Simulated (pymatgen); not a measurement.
# As₂S₃: X-ray and neutron lines compared

Orpiment (As₂S₃), monoclinic, space group P2₁/c (No. 14); a = 4.256 Å, b = 9.577 Å, c = 12.191 Å and β = 109.8°. Both patterns were computed from this one structure by kinematic theory, for Ag Kα radiation (0.5609 Å) and neutrons of 2.52 Å (nuclear scattering alone). The axis d doesn’t depend on the wavelength, so lines of the same planes stand at the same place.

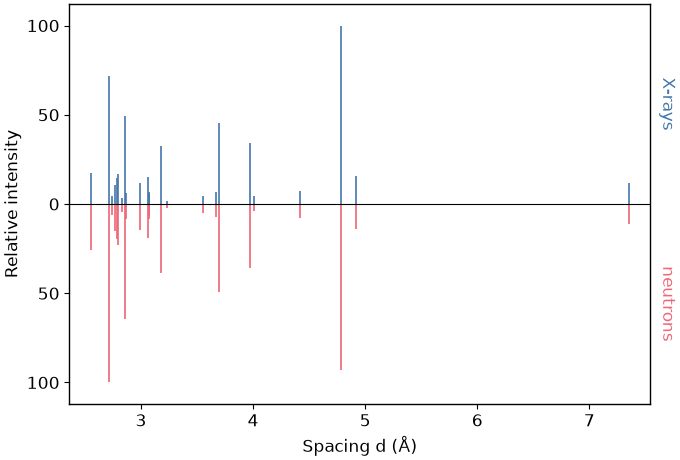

In the range that both cover, (020) (d = 4.788 Å) is the strongest line with X-rays and (114̄) (d = 2.712 Å) with neutrons. (114̄) goes from 72 % with X-rays to 100 % with neutrons. X-rays scatter from electrons, so As with 33 of them outweighs S with 16, and the atoms' scattering falls off towards small d. Neutrons scatter from nuclei, without such a fall-off, and with scattering lengths that have nothing to do with the number of electrons: 6.6 fm for As and 2.8 fm for S. The X-ray pattern was computed with B factors of 0.9 to 1.1 Å², the neutron pattern with the atoms at rest. Both patterns are scaled to their strongest line in the range shown; lines under about 1 % are missing.

Wall times of the underlying runs (pymatgen, As2S3), all on 1 thread of Arm Neoverse V1, shared host:

| run | wall time |
| --- | --- |
| X-ray powder pattern | 1.5 s |
| neutron powder pattern | 1.7 s |
